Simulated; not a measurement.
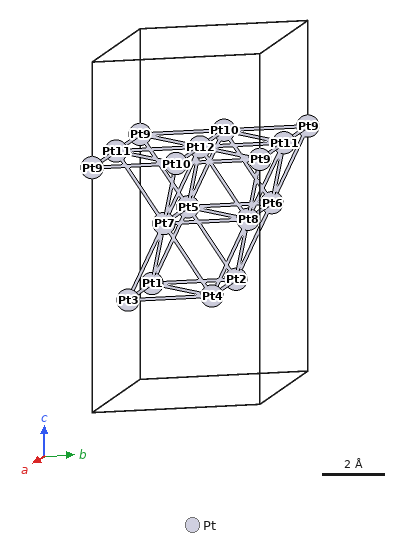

**Figure 1.** The input geometry (ball-and-stick view of the cell of the calculation, with the vacuum cut short, seen slightly off an axis; atoms are numbered from 1 in the order of the input). An atom can appear more than once, as a periodic image.

**Pt: single-point calculation**

System: Pt (slab, 12 atoms in the cell).
Method: DFT PBE, scalar-relativistic, plane waves, PAW, PAW set soft_1, no spin polarisation.

The structure derives from an entry of the Crystallography Open Database. Figures and captions count atoms from 1; the log counts them from 0 in places.

**The input**
```yaml
crystal:
  lattice:
    - [5.6143281343, 0.0, 0.0]
    - [-2.8071640672, 4.8621507895, 0.0]
    - [0.0, 0.0, 20.1192653717]
  atoms:
    - { symbol: Pt, position: [0.3333333333, 0.1666666667, 0.1988144162] }
    - { symbol: Pt, position: [0.3333333333, 0.6666666667, 0.1988144162] }
    - { symbol: Pt, position: [0.8333333333, 0.1666666667, 0.1988144162] }
    - { symbol: Pt, position: [0.8333333333, 0.6666666667, 0.1988144162] }
    - { symbol: Pt, position: [0.1666666667, 0.3333333333, 0.3136150014] }
    - { symbol: Pt, position: [0.1666666667, 0.8333333333, 0.3136150014] }
    - { symbol: Pt, position: [0.6666666667, 0.3333333333, 0.3136150014] }
    - { symbol: Pt, position: [0.6666666667, 0.8333333333, 0.3136150014] }
    - { symbol: Pt, position: [0.0, 0.0, 0.4284085533] }
    - { symbol: Pt, position: [0.0, 0.5, 0.4284085533] }
    - { symbol: Pt, position: [0.5, 0.0, 0.4284085533] }
    - { symbol: Pt, position: [0.5, 0.5, 0.4284085533] }
basis:
  ecutwfc: 420
kpoints:
  mp_grid: { grid: [6, 6, 1] }
hamiltonian:
  xc: pbe
  pseudopotentials: { kind: paw, paw: { folder: soft_1 } }
scf:
  occupations: { method: gaussian, width: 0.1 }
output:
  forces: true
  eigenvalues: true
efield:
  axis: 3
  dipole_correction: true
  ramp_width: 0.04
```

Launched with:
```bash
dft run input.yaml --threads 4 --pin off --max-ram 12288MiB --backend cpu --events-out ev --progress --plain --runs-dir out
```

**Log**
```
Engine: dft, aarch64-unknown-linux-gnu
Pseudopotentials: kind: paw
Pseudopotential: Pt, paw, valence charge 18, recommended cutoff 420 eV (normal), [file]
Functional definition: PBE
  parameter kappa = 0.804
  parameter beta = 0.06672455060314922
  exchange = pbe_x(kappa = kappa, mu = beta*pi^2/3)
  correlation = pbe_c(beta = beta)
Crystal: 12 atoms, lattice volume = 549.210 Å³
Basis set: ecut = 420 eV, 10783 PW (Γ), exchange–correlation on 80×80×270 points (8 copies of the dense FFT grid, shifted against one another)
Bands: 130, of which v1, the nominal top of the filled ones, is band 108 counted from 1 (107 counted from 0)
Symmetry: 24 space group operations
Space group: P3m1 (ITA 156), of the structure as read, at distance tolerance 8.2e-5 Å
k-points: 7 of 36 (time reversal used)
Non-local potential: Pt, projectors of the file, l = 0: 3, l = 1: 2, l = 2: 2, l = 3: 1
PAW form: soft (Blöchl's): semilocal exchange-correlation on the pseudo side does not see the compensation charge
PAW one-centre angular grid: Pt, 590 points (default); XC on 64 Gauss nodes
Initial density: superposition of atomic densities (neutral atoms: chi_scale 0, normalization atom)
Initial wavefunctions: pseudopotential atomic-orbital guess
Functional: x = pbe(κ = 0.804, μ = 0.2195149727645171), c = pbe(β = 0.06672455060314922)
SCF iter   1: F=—  HF=-150295.568007 eV  |F-HF|=—  |Δ(HF+E_count)|=         —  Δρ=5.30e-2  dr2=1.71e1  ethr=3.10e-3  p=-0.000 e·Å  D=-6.20e-6 V/Å  ΔV_dip=0.00 eV  dr2_dipole=1.65e-6  V_vac-E_F(+/−)=4.83/4.83 eV  ⟨swp⟩=7.1  Hψ=3603  notcnv=0  defer=17
efield: sawtooth ramp at fractional position 0.7936 (placed from the atoms, in the widest stretch of the axis that holds none; the zero of the levels goes with the place), width 0.0400; the density the first Hamiltonian is built on has a dipole p = -0.000 e·Å; the dipole correction subtracts the counter field D = -6.20e-6 V/Å, which shifts the + side's vacuum level by +0.00 eV against the − side's; the planar-averaged density in the ramp window peaks in size at 8.6e-6 e/Å³
preconditioner: auto → LDOS  [metal: Δε(μ)=0.073 eV  Ē_g=6.663 eV  σ=0.100 eV  W_gap=0.37  n_scr=122 (ndim 8)  ℏωp=17.4 eV  f_vac=0.591  D(μ)=16.44/eV (n_scr^D=122)  β→1.0]
SCF iter   2: F=—  HF=-150294.923366 eV  |F-HF|=—  |Δ(HF+E_count)|=   6.45e-1  Δρ=4.71e-2  dr2=1.19e1  ethr=3.10e-3  p=-0.000 e·Å  D=-1.09e-4 V/Å  ΔV_dip=0.00 eV  dr2_dipole=6.26e-7  V_vac-E_F(+/−)=6.33/6.33 eV  ⟨swp⟩=3.0  Hψ=2325  notcnv=0  defer=83
SCF iter   3: F=—  HF=-150291.388646 eV  |F-HF|=—  |Δ(HF+E_count)|=    3.53e0  Δρ=8.17e-3  dr2=7.23e-1  ethr=3.10e-3  p=0.000 e·Å  D=1.32e-4 V/Å  ΔV_dip=-0.00 eV  dr2_dipole=2.12e-6  V_vac-E_F(+/−)=5.73/5.74 eV  ⟨swp⟩=2.0  Hψ=1765  notcnv=0  defer=83
SCF iter   4: F=—  HF=-150291.313197 eV  |F-HF|=—  |Δ(HF+E_count)|=   7.54e-2  Δρ=3.04e-3  dr2=2.93e-1  ethr=3.35e-4  p=-0.001 e·Å  D=-2.03e-4 V/Å  ΔV_dip=0.00 eV  dr2_dipole=2.59e-5  V_vac-E_F(+/−)=5.77/5.77 eV  ⟨swp⟩=2.0  Hψ=1518  notcnv=0  defer=83
SCF iter   5: F=—  HF=-150291.299627 eV  |F-HF|=—  |Δ(HF+E_count)|=   1.36e-2  Δρ=2.42e-3  dr2=7.97e-2  ethr=1.36e-4  p=0.000 e·Å  D=1.58e-4 V/Å  ΔV_dip=-0.00 eV  dr2_dipole=1.04e-6  V_vac-E_F(+/−)=5.82/5.83 eV  ⟨swp⟩=1.7  Hψ=872  notcnv=0  defer=83
SCF iter   6: F=—  HF=-150291.296717 eV  |F-HF|=—  |Δ(HF+E_count)|=   2.91e-3  Δρ=8.30e-4  dr2=6.07e-3  ethr=3.69e-5  p=-0.000 e·Å  D=-5.60e-5 V/Å  ΔV_dip=0.00 eV  dr2_dipole=5.23e-7  V_vac-E_F(+/−)=5.82/5.82 eV  ⟨swp⟩=2.3  Hψ=1131  notcnv=0  defer=83
SCF iter   7: F=—  HF=-150291.295898 eV  |F-HF|=—  |Δ(HF+E_count)|=   8.19e-4  Δρ=1.77e-4  dr2=3.68e-4  ethr=2.81e-6  p=0.000 e·Å  D=1.29e-4 V/Å  ΔV_dip=-0.00 eV  dr2_dipole=2.54e-6  V_vac-E_F(+/−)=5.81/5.81 eV  ⟨swp⟩=2.9  Hψ=1577  notcnv=0  defer=83
SCF iter   8: F=—  HF=-150291.295944 eV  |F-HF|=—  |Δ(HF+E_count)|=   4.61e-5  Δρ=8.35e-5  dr2=9.78e-5  ethr=1.70e-7  p=-0.000 e·Å  D=-8.09e-5 V/Å  ΔV_dip=0.00 eV  dr2_dipole=5.68e-7  V_vac-E_F(+/−)=5.81/5.81 eV  ⟨swp⟩=2.6  Hψ=1448  notcnv=0  defer=83
SCF iter   9: F=—  HF=-150291.296286 eV  |F-HF|=—  |Δ(HF+E_count)|=   3.42e-4  Δρ=3.25e-5  dr2=1.34e-5  ethr=4.53e-8  p=0.000 e·Å  D=7.70e-6 V/Å  ΔV_dip=-0.00 eV  dr2_dipole=9.40e-8  V_vac-E_F(+/−)=5.81/5.81 eV  ⟨swp⟩=2.0  Hψ=1286  notcnv=0  defer=83
SCF iter  10: F=—  HF=-150291.296284 eV  |F-HF|=—  |Δ(HF+E_count)|=   1.83e-6  Δρ=1.06e-5  dr2=1.10e-6  ethr=6.19e-9  p=-0.000 e·Å  D=-1.41e-6 V/Å  ΔV_dip=0.00 eV  dr2_dipole=1.68e-8  V_vac-E_F(+/−)=5.81/5.81 eV  ⟨swp⟩=2.3  Hψ=1318  notcnv=0  defer=83
SCF iter  11: F=-150291.296285 eV  HF=-150291.296285 eV  |F-HF|=6.29e-9  |Δ(HF+E_count)|=   6.05e-7  Δρ=2.34e-6  dr2=3.90e-8  ethr=4.63e-11  p=-0.000 e·Å  D=-3.59e-6 V/Å  ΔV_dip=0.00 eV  dr2_dipole=2.20e-9  V_vac-E_F(+/−)=5.81/5.81 eV  ⟨swp⟩=14.4  Hψ=5343  notcnv=0
SCF 1 converged in 11 iterations: F = -150291.296285 eV  dr2 = 3.90e-8
  greatest PAW one-centre occupation: 1.000 electrons in one spin orbital (limit 2), on the Pt atom at site 7 (counted from 0), in its partial waves of l = 0
```

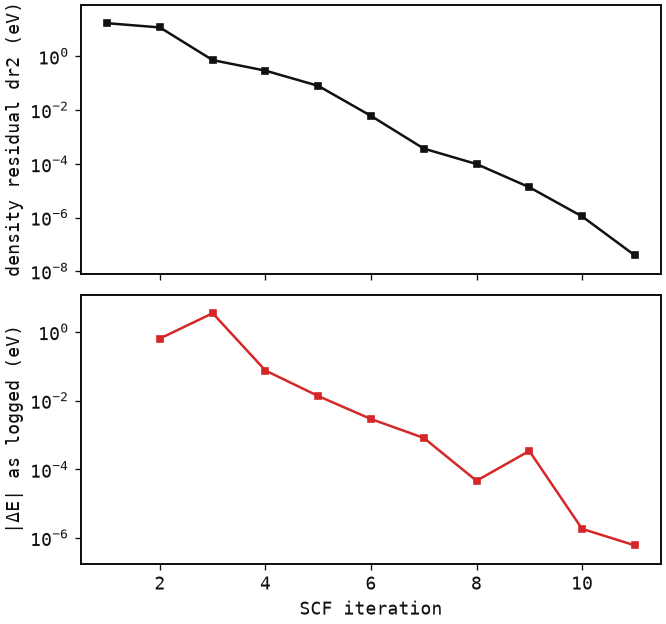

**Figure 2.** Convergence of the self-consistent field: density residual dr2 and size of the energy change against the SCF iteration. The residual falls at every step.

```
SCF converged after 11 iterations
Free energy (F): -150291.296285 eV
Harris-Foulkes:  -150291.296285 eV  (|F-HF|=6.29e-9)
Internal energy: -150291.133775 eV  (E = F + TS)
E sigma→0 (E₀):  -150291.215030 eV
Entropy (-TS):   -0.162509 eV (-13.542 meV/atom)
Fermi energy:    3.736020 eV
Dipole field:    D = -0.000042 V/Å  (p = -0.000126 e·Å, saw-weighted, corrected)
Work function:   Φ+ = 5.8064 eV   Φ− = 5.8056 eV
Levels:          The Fermi level and band energies are counted from a zero that moves with the ramp; work functions are not
--- Per-component energies (eV) ---
  E_band       = -5655.191705
  E_kinetic    = 7138.076639
  E_local      = -249892.896475  (includes V_loc(G=0)·N_el)
  E_nonlocal   = 2445.689411
  E_hartree    = 120848.659768
  E_xc         = -2772.526759
  E_vxc        = -3235.029320  (∫ρ·V_xc dr)
  E_paw        = -113804.597712  (= ΣΔE_a)
  E_vpaw       = -3808.345680  (= ΣTr[D̂ρ^β])
  E_aug_tail   = 0.013929  (compensation charges beyond the density's cutoff)
  E_efield     = 0.000000  (sawtooth field / dipole correction)
  E_vefield    = 0.000000  (∫n·V_field dr)
  E_ewald      = 85746.447422
  E_smearing   = -0.162509  (= −TS)
  E_closure    = 0.000000  (closes the sum)
  Σ components = -150291.296285   (vs F -150291.296285, Δ=0.00e0)
--- Forces (eV/Å), atoms counted from 1 ---
  atom   1  Pt    -0.00000000    -0.00000000    -0.00457159
  atom   2  Pt    -0.00000000    -0.00000000    -0.00457159
  atom   3  Pt    -0.00000000    -0.00000000    -0.00457159
  atom   4  Pt    -0.00000000    -0.00000000    -0.00457159
  atom   5  Pt    -0.00000000     0.00000000    -0.00078243
  atom   6  Pt    -0.00000000     0.00000000    -0.00078243
  atom   7  Pt    -0.00000000     0.00000000    -0.00078243
  atom   8  Pt    -0.00000000     0.00000000    -0.00078243
  atom   9  Pt     0.00000000     0.00000000     0.00539695
  atom  10  Pt     0.00000000     0.00000000     0.00539695
  atom  11  Pt    -0.00000000    -0.00000000     0.00539695
  atom  12  Pt    -0.00000000    -0.00000000     0.00539695
  max |Σ_I F_I| component: 1.72e-4 eV/Å
--- Band table (eV; the first three rows and the last of 7) ---
  k-point 0: bands = ["-94.6470", "-94.6285", "-94.6285", "-94.6285", "-94.1824", "-94.1822", "-94.1640", "-94.1640", "-94.1640", "-94.1638", "-94.1638", "-94.1638", "-48.9597", "-48.9597", "-48.9597", "-48.8173", "-48.7801", "-48.7801", "-48.7801", "-48.7204", "-48.7204", "-48.7204", "-48.6406", "-48.6406", "-48.5806", "-48.5806", "-48.5806", "-48.5523", "-48.5523", "-48.5523", "-48.3464", "-48.3464", "-48.3464", "-48.3436", "-48.3436", "-48.3436", "-48.2683", "-48.2683", "-48.2672", "-48.2672", "-48.1180", "-48.0892", "-48.0783", "-48.0783", "-48.0783", "-48.0686", "-48.0686", "-48.0686", "-5.0800", "-3.3520", "-2.8717", "-2.4714", "-2.4714", "-2.4714", "-2.2061", "-2.2061", "-2.2061", "-1.7310", "-1.7310", "-1.7310", "-1.6225", "-1.6225", "-1.6225", "-0.1751", "-0.1751", "-0.1751", "0.1538", "0.1538", "0.1538", "0.2927", "0.4126", "0.4126", "0.7571", "0.7598", "0.7598", "0.9379", "0.9379", "0.9379", "0.9664", "0.9664", "1.5191", "1.5191", "1.5191", "2.4225", "2.4225", "2.4536", "2.4536", "2.4536", "2.5291", "2.5291", "2.5291", "3.1004", "3.1004", "3.1004", "3.5872", "3.5872", "3.5872", "3.6426", "3.6426", "3.6426", "3.7368", "3.7368", "3.9406", "3.9406", "3.9406", "4.2956", "4.2956", "4.2956", "4.3421", "4.3421", "4.3421", "4.6638", "4.9783", "4.9783", "4.9783", "6.5901", "6.5901", "6.5901", "6.6204", "6.6204", "6.6204", "9.1635", "9.5772", "9.5772", "9.5772", "9.6314", "9.7938", "9.7938", "9.7939", "10.3411"]
  k-point 1: bands = ["-94.6458", "-94.6297", "-94.6285", "-94.6285", "-94.1812", "-94.1809", "-94.1652", "-94.1651", "-94.1640", "-94.1640", "-94.1638", "-94.1638", "-48.9481", "-48.9481", "-48.9388", "-48.8138", "-48.7804", "-48.7783", "-48.7783", "-48.7326", "-48.7326", "-48.7151", "-48.6626", "-48.6460", "-48.5690", "-48.5690", "-48.5600", "-48.5435", "-48.5435", "-48.5360", "-48.3573", "-48.3573", "-48.3555", "-48.3555", "-48.3412", "-48.3385", "-48.2890", "-48.2884", "-48.2736", "-48.2723", "-48.1146", "-48.0881", "-48.0797", "-48.0776", "-48.0776", "-48.0710", "-48.0691", "-48.0691", "-4.8439", "-3.1136", "-2.6457", "-2.4721", "-2.2901", "-2.2901", "-2.1298", "-2.0426", "-2.0426", "-1.6947", "-1.6399", "-1.6399", "-1.4891", "-1.3980", "-1.3980", "-0.1729", "-0.1729", "-0.1347", "0.2039", "0.2506", "0.2506", "0.2506", "0.2880", "0.4562", "0.5812", "0.7433", "0.7433", "0.8800", "0.8917", "0.9267", "0.9896", "1.1405", "1.3007", "1.4266", "1.4266", "2.1700", "2.1700", "2.2358", "2.2883", "2.3471", "2.4599", "2.4599", "2.4602", "2.5302", "3.0854", "3.0959", "3.1424", "3.1424", "3.3455", "3.4138", "3.4138", "3.4969", "3.5950", "3.5950", "3.7303", "3.7303", "3.7361", "3.7427", "3.8721", "3.8947", "4.0270", "4.0452", "4.0452", "4.0810", "4.7008", "5.5428", "5.5428", "5.5923", "6.3136", "6.3136", "7.2524", "7.7723", "7.7723", "9.3217", "9.5171", "9.5171", "9.8256", "9.9602", "10.0735", "10.0735", "10.4874", "10.7776"]
  k-point 2: bands = ["-94.6424", "-94.6331", "-94.6285", "-94.6285", "-94.1778", "-94.1776", "-94.1686", "-94.1684", "-94.1640", "-94.1640", "-94.1638", "-94.1638", "-48.9198", "-48.9198", "-48.8815", "-48.8045", "-48.7840", "-48.7748", "-48.7748", "-48.7621", "-48.7621", "-48.7222", "-48.7005", "-48.6607", "-48.5410", "-48.5410", "-48.5209", "-48.5209", "-48.5034", "-48.4881", "-48.3849", "-48.3849", "-48.3834", "-48.3834", "-48.3468", "-48.3441", "-48.3269", "-48.3246", "-48.2879", "-48.2864", "-48.1057", "-48.0853", "-48.0847", "-48.0764", "-48.0756", "-48.0756", "-48.0707", "-48.0707", "-4.1877", "-2.6569", "-2.4921", "-2.0614", "-1.9518", "-1.8219", "-1.8219", "-1.6575", "-1.6575", "-1.5630", "-1.3419", "-1.3419", "-1.1520", "-0.8065", "-0.8065", "-0.2318", "-0.2318", "-0.2251", "-0.0454", "-0.0109", "0.2518", "0.2518", "0.3223", "0.3646", "0.5447", "0.5447", "0.7057", "0.9360", "0.9387", "1.0417", "1.0771", "1.0771", "1.1249", "1.2057", "1.6166", "1.6403", "1.6576", "1.6576", "1.7342", "1.8449", "1.8449", "1.9839", "2.0966", "2.1499", "2.1499", "2.2700", "2.3629", "2.7414", "2.7414", "2.7462", "2.8936", "3.0220", "3.0552", "3.1114", "3.1114", "3.2536", "3.3614", "3.5776", "3.6276", "3.6276", "3.7569", "3.8029", "3.9941", "3.9941", "4.6816", "5.8217", "5.8217", "6.2534", "6.6180", "6.6180", "6.9803", "8.5545", "8.5545", "9.7745", "9.7860", "10.0241", "10.0241", "10.4057", "10.9272", "11.1403", "11.1403", "11.5705"]
  k-point 6: bands = ["-94.6354", "-94.6354", "-94.6354", "-94.6262", "-94.1709", "-94.1709", "-94.1709", "-94.1707", "-94.1707", "-94.1707", "-94.1617", "-94.1615", "-48.8661", "-48.8661", "-48.8269", "-48.8269", "-48.8269", "-48.7874", "-48.7874", "-48.7874", "-48.7668", "-48.7065", "-48.7065", "-48.7065", "-48.4890", "-48.4862", "-48.4860", "-48.4671", "-48.4500", "-48.4500", "-48.4500", "-48.4394", "-48.4394", "-48.4394", "-48.3314", "-48.3314", "-48.3314", "-48.3304", "-48.3304", "-48.3304", "-48.0886", "-48.0886", "-48.0886", "-48.0795", "-48.0795", "-48.0795", "-48.0694", "-48.0692", "-2.7706", "-2.7706", "-2.7706", "-1.5177", "-1.5177", "-1.5177", "-1.0980", "-0.9959", "-0.9959", "-0.9959", "-0.9927", "-0.9925", "-0.7773", "-0.7773", "-0.7773", "-0.4370", "-0.4368", "-0.2554", "-0.2554", "-0.2554", "-0.0072", "-0.0072", "-0.0072", "0.3242", "0.3242", "0.3242", "0.3961", "0.3961", "0.3961", "0.4878", "0.9581", "0.9582", "1.0157", "1.0622", "1.2280", "1.2280", "1.2280", "1.2881", "1.2881", "1.2881", "1.9147", "1.9147", "1.9147", "2.1791", "2.1792", "2.3988", "2.3988", "2.3988", "2.6165", "2.6165", "2.6165", "3.2042", "3.2042", "3.2042", "3.3879", "3.3879", "3.3900", "3.3900", "3.3900", "3.5210", "3.5321", "3.5321", "3.5321", "3.6838", "3.6838", "3.6838", "5.9379", "5.9379", "5.9379", "8.6775", "8.8579", "8.8580", "9.2102", "9.2102", "9.2102", "10.9046", "10.9743", "10.9744", "10.9885", "10.9885", "10.9885", "11.9343"]
```

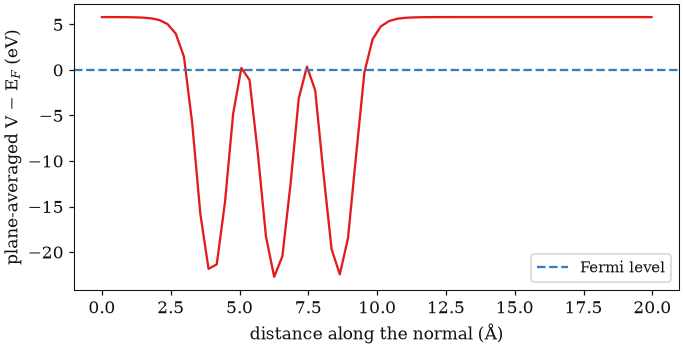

**Figure 3.** Plane average of the electrostatic potential energy of an electron across the cell, from the Fermi level. The vacuum level lies 5.81 eV above the Fermi level.

**Results in brief**

```json
{"quantity": "outcome", "value": "converged"}
{"quantity": "electrons treated", "value": "216"}
{"quantity": "free energy", "value": "−150291.2963 eV"}
{"quantity": "work function, top face", "value": "5.81 eV"}
{"quantity": "work function, bottom face", "value": "5.81 eV"}
{"quantity": "Fermi energy", "value": "3.736 eV"}
{"quantity": "gap on the k-point mesh", "value": "none (metallic)"}
{"quantity": "work function (upper face)", "value": "5.81 eV"}
{"quantity": "largest force (length of the vector)", "value": "0.005 eV/Å"}
{"quantity": "hardware", "value": "4 threads of Arm Neoverse N1, 98 GiB of memory available, shared host"}
{"quantity": "wall time", "value": "25 s (CPU time 96 s)"}
{"quantity": "peak memory", "value": "1.5 GiB"}
```

**Remarks**

Spin–orbit coupling is left out, which matters for Pt.
